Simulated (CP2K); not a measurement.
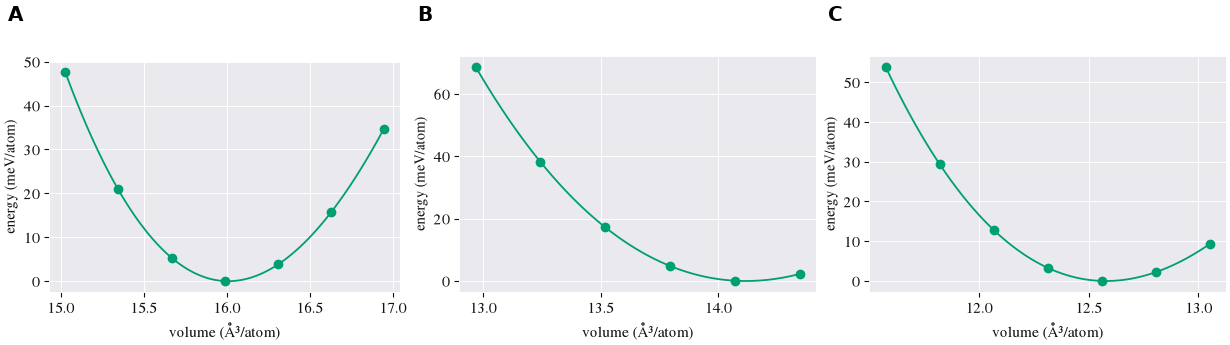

Each panel shows the energy against volume for one of these solids: FePt, P4/mmm (No. 123); FeSi₂, P4/mmm (No. 123); NiMoIrPdW, P3m1 (No. 156).

Calculation (CP2K 2026.2): DFT in Gaussian orbitals with a plane-wave density, collinear spins; energies at scaled volumes of the given cell, shape and fractions fixed, counted from the fit's minimum, third-order Birch-Murnaghan fit. Level: PBE, collinear spin.

Question: Match the panels to the solids.

Answer: A is NiMoIrPdW (energy from −0.02 meV/atom to 47.57 meV/atom, V0 16.01 Å³/atom, B0 226 GPa); B is FePt (energy from 0.13 meV/atom to 68.70 meV/atom, V0 14.12 Å³/atom, B0 201 GPa); C is FeSi₂ (energy from 0.01 meV/atom to 53.90 meV/atom, V0 12.58 Å³/atom, B0 182 GPa).

For FePt, limits of the calculation: spin-orbit coupling left out, heavy elements; shape and atomic fractions are frozen while scaling, which makes layered, chain and framework solids too stiff.

For FeSi₂, limits of the calculation: shape and atomic fractions are frozen while scaling, which makes layered, chain and framework solids too stiff.

For NiMoIrPdW, limits of the calculation: shape and atomic fractions are frozen while scaling, which makes layered, chain and framework solids too stiff.

Run times: 3 timed runs behind this (PBE equation of state; inputs of 2 to 5 atoms) took 38 to 90 min of wall time each, on 1 to 4 threads of various Arm Neoverse processors. The hosts were shared, so the times are rough.
